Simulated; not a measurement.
# C3H7BO: a spread of methods and bases, part 2 of 2

Gaussian basis; the settings change from run to run. The steps go on from the part before.

## (9) B97M-V/cc-pVDZ

Set apart from the defaults: multiplicity 3, high accuracy.

Contents of in.yaml:

```yaml
crystal:
  periodic: [false, false, false]
  atoms:
    - {symbol: B, position_ang: [-0.883904, 1.311937, -0.155057]}
    - {symbol: C, position_ang: [0.130769, 0.161187, -0.135965]}
    - {symbol: C, position_ang: [0.998052, -0.167604, 1.045642]}
    - {symbol: C, position_ang: [-0.401519, -0.980041, -0.945920]}
    - {symbol: O, position_ang: [0.685085, -0.241635, -1.405448]}
    - {symbol: H, position_ang: [-1.339358, 1.724176, 0.872151]}
    - {symbol: H, position_ang: [-1.272354, 1.733592, -1.202647]}
    - {symbol: H, position_ang: [1.771749, 0.592923, 1.175232]}
    - {symbol: H, position_ang: [1.492412, -1.132298, 0.913301]}
    - {symbol: H, position_ang: [0.402875, -0.196454, 1.961128]}
    - {symbol: H, position_ang: [-0.188503, -1.977169, -0.563737]}
    - {symbol: H, position_ang: [-1.318404, -0.883912, -1.524576]}
basis:
  gaussian: {orbitals: cc-pVDZ}
magnetization: {spin_polarized: true, initial_magnetization: 2}
hamiltonian: {xc: {name: B97M-V}}
accuracy: high
```

Command:

```sh
> dft run in.yaml --threads 4 --pin off --events-out ev --progress --plain --max-ram 10444MiB
```

The log of the run:

```text
Functional definition: B97M-V
  name "B97M-V"
  cite "Mardirossian & Head-Gordon, J. Chem. Phys. 142, 074111 (2015) doi:10.1063/1.4907719"
  cite "Becke, J. Chem. Phys. 107, 8554 (1997) doi:10.1063/1.475007"
  cite "Vydrov & Van Voorhis, J. Chem. Phys. 133, 244103 (2010) doi:10.1063/1.3521275"
  # Of w^i u^j: cxij and so on, Table III.
  parameter cx00 = 1.000
  parameter cx01 = 1.308
  parameter cx02 = 1.901
  parameter cx10 = 0.416
  parameter cx11 = 3.070
  parameter css00 = 1.000
  parameter css02 = -1.855
  parameter css10 = -5.668
  parameter css32 = -20.497
  parameter css42 = -20.364
  parameter cos00 = 1.000
  parameter cos01 = 1.573
  parameter cos03 = -6.298
  parameter cos10 = 2.535
  parameter cos32 = -6.427
  parameter b = 6.0
  parameter c = 0.01
  gx(w, u) = cx00 + cx01*u + cx02*u^2 + (cx10 + cx11*u)*w
  gss(w, u) = css00 + css02*u^2 + css10*w + (css32*w^3 + css42*w^4)*u^2
  gos(w, u) = cos00 + cos01*u + cos03*u^3 + cos10*w + cos32*w^3*u^2
  exchange = spin_sum(e_x_unif_s*gx(b97_w, b97_u_x))
  correlation = spin_sum(e_c_pw_mod_same_spin*gss(b97_w, b97_u_same))
      + integral(e_c_pw_mod_opposite_spin*gos(b97_w_opposite, b97_u_opposite)) + vv10(b, c)
2566 factors; integrals over basis functions are off by at most 3.5e-9 eV
mean field evaluation 1: about -5934.2869 eV, gradient 3.7e1 eV
mean field evaluation 2: about -5908.3756 eV, gradient 7.5e1 eV
mean field evaluation 4: about -5939.0277 eV, gradient 2.1e1 eV
mean field evaluation 8: about -5942.1537 eV, gradient 1.4e0 eV
mean field evaluation 16: about -5942.1679 eV, gradient 1.6e-2 eV
mean field evaluation 32: about -5942.1679 eV, gradient 8.3e-8 eV
mean field -5942.16794666 eV, -218.3706442936 hartree, gradient 8.3e-8 eV, S^2 2.006845; 7 other end points of the search recorded, 0 dependent functions left out
reference -5942.16795225 eV, -218.3706444992 hartree; 20, 18 occupied and 85, 87 virtual orbitals, 2566 factors
Total energy: -5942.16795225 eV, -218.3706444992 hartree
```

Wall time 33 s (4 threads of Arm Neoverse V2, shared host); peak memory 1 GiB.

⟨S²⟩ 2.007.

## (10) B97/ANO-RCC-VTZP

in.yaml: that of step 9 with these lines changed.

```diff
@@ -16,5 +16,4 @@
 basis:
-  gaussian: {orbitals: cc-pVDZ}
-magnetization: {spin_polarized: true, initial_magnetization: 2}
-hamiltonian: {xc: {name: B97M-V}}
-accuracy: high
+  gaussian: {orbitals: ANO-RCC-VTZP}
+hamiltonian: {xc: {name: B97}}
+output: {forces: true}
```

Same command.

The log of the run:

```text
Functional definition: B97
  name "B97"
  cite "Becke, J. Chem. Phys. 107, 8554 (1997) doi:10.1063/1.475007"
  parameter cx = 0.1943
  parameter cx0 = 0.8094
  parameter cx1 = 0.5073
  parameter cx2 = 0.7481
  parameter css0 = 0.1737
  parameter css1 = 2.3487
  parameter css2 = -2.4868
  parameter cos0 = 0.9454
  parameter cos1 = 0.7471
  parameter cos2 = -4.5961
  exchange = spin_sum(e_x_unif_s*poly(b97_u_x, cx0, cx1, cx2)) + cx*exact_x
  correlation = spin_sum(e_c_pw_same_spin*poly(b97_u_same, css0, css1, css2))
      + integral(e_c_pw_opposite_spin*poly(b97_u_opposite, cos0, cos1, cos2))
1526 factors; their error is unknown
mean field evaluation 1: about -5943.1120 eV, gradient 5.5e1 eV
mean field evaluation 2: about -5939.2888 eV, gradient 6.8e1 eV
mean field evaluation 4: about -5950.0884 eV, gradient 5.0e0 eV
mean field evaluation 8: about -5950.1329 eV, gradient 3.3e-1 eV
mean field evaluation 16: about -5950.1112 eV, gradient 3.7e-4 eV
mean field -5950.11123764 eV, -218.6625548530 hartree, gradient 3.3e-5 eV, S^2 0.000000; 0 other end points of the search recorded, 0 dependent functions left out
the calculation of the forces begins
reference -5950.11127702 eV, -218.6625563002 hartree; 19, 19 occupied and 229, 229 virtual orbitals, 1526 factors
Total energy: -5950.11127702 eV, -218.6625563002 hartree
Relativity: scalar
Atom 0 at    -0.883904     1.311937    -0.155057 Å, force    -0.138333     0.185507     0.006737 eV/Å
Atom 1 at     0.130769     0.161187    -0.135965 Å, force    -0.105156     0.335851     0.254932 eV/Å
Atom 2 at     0.998052    -0.167604     1.045642 Å, force     0.172975    -0.060210     0.232400 eV/Å
Atom 3 at    -0.401519    -0.980041    -0.945920 Å, force    -0.338278    -0.438489    -0.109529 eV/Å
Atom 4 at     0.685085    -0.241635    -1.405448 Å, force     0.353846     0.036569    -0.422078 eV/Å
Atom 5 at    -1.339358     1.724176     0.872151 Å, force     0.014578    -0.009764    -0.047384 eV/Å
Atom 6 at    -1.272354     1.733592    -1.202647 Å, force     0.010258    -0.002069     0.056867 eV/Å
Atom 7 at     1.771749     0.592923     1.175232 Å, force     0.021334     0.010786     0.012488 eV/Å
Atom 8 at     1.492412    -1.132298     0.913301 Å, force     0.019513    -0.010740     0.021252 eV/Å
Atom 9 at     0.402875    -0.196454     1.961128 Å, force     0.001124    -0.003134     0.027349 eV/Å
Atom 10 at    -0.188503    -1.977169    -0.563737 Å, force    -0.013179    -0.017853    -0.020784 eV/Å
Atom 11 at    -1.318404    -0.883912    -1.524576 Å, force     0.001318    -0.026456    -0.012250 eV/Å
Dipole moment:    -0.149853    -0.196279     0.273201 e Å
```

Run time: 12 s. Hardware: 4 threads of Arm Neoverse V2, shared host; peak memory 0.96 GiB.

Largest force 0.565 eV/Å, dipole 1.77 D.

## (11) The runs in one table

| level | charge | multiplicity | geometry | functions | energy (eV) | time |
| --- | --- | --- | --- | --- | --- | --- |
| B97/cc-pVTZ-DK | 0 | 1 | relaxed | 248 | -5949.654 | 23 s |
| rPW86-PBE/def2-TZVPD | 1 | 2 | relaxed, point charge | 251 | -5955.093 | 15 s |
| BLYP/6-31G* | 0 | 1 | relaxed | 89 | -5943.862 | 1.1 s |
| RPA/aug-pcseg-2 | 0 | 1 | shaken | 391 | -5931.594 | 16 s |
| LC-wPBE/aug-cc-pVDZ | 0 | 1 | relaxed | 178 | -5943.496 | 2.4 s |
| r2SCANh/def2-mTZVPP | 0 | 1 | relaxed | 135 | -5944.879 | 2.5 s |
| revPBE/def2-mTZVPP | 0 | 1 | shaken | 135 | -5947.188 | 1.2 s |
| B97M-V/cc-pVDZ | 0 | 3 | relaxed | 105 | -5942.168 | 33 s |
| B97/ANO-RCC-VTZP | 0 | 1 | relaxed | 248 | -5950.111 | 12 s |

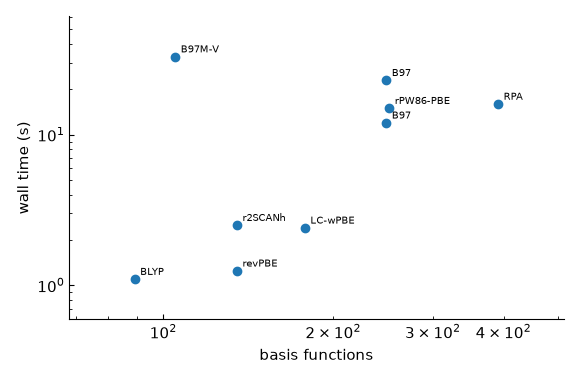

Wall time against the number of basis functions (shared host).

## (12) What came out

The summary covers parts 1 to 2.

| quantity | value |
| --- | --- |
| runs | 9 |
| quickest | BLYP/6-31G*, 1.1 s |
| slowest | B97M-V/cc-pVDZ, 33 s |
| spread of total energies, same state and geometry | 6.6 eV |
| dipole, same state and geometry | 1.77 to 1.84 D |

In words: B97M-V/cc-pVDZ took 30 times as long as BLYP/6-31G*. The jobs differ in tasks and options as well as level. Total energies at one charge and spin differ by 7 eV between levels, so only differences within one level mean anything. At the PBE0-D4/def2-TZVP geometry and in the same state, the sound runs without point charges leave forces up to 0.56 eV/Å (B97/ANO-RCC-VTZP), against 3.8 eV/Å where the atoms were moved. At that geometry and state the dipole changes by 4 % between the lowest and highest value.
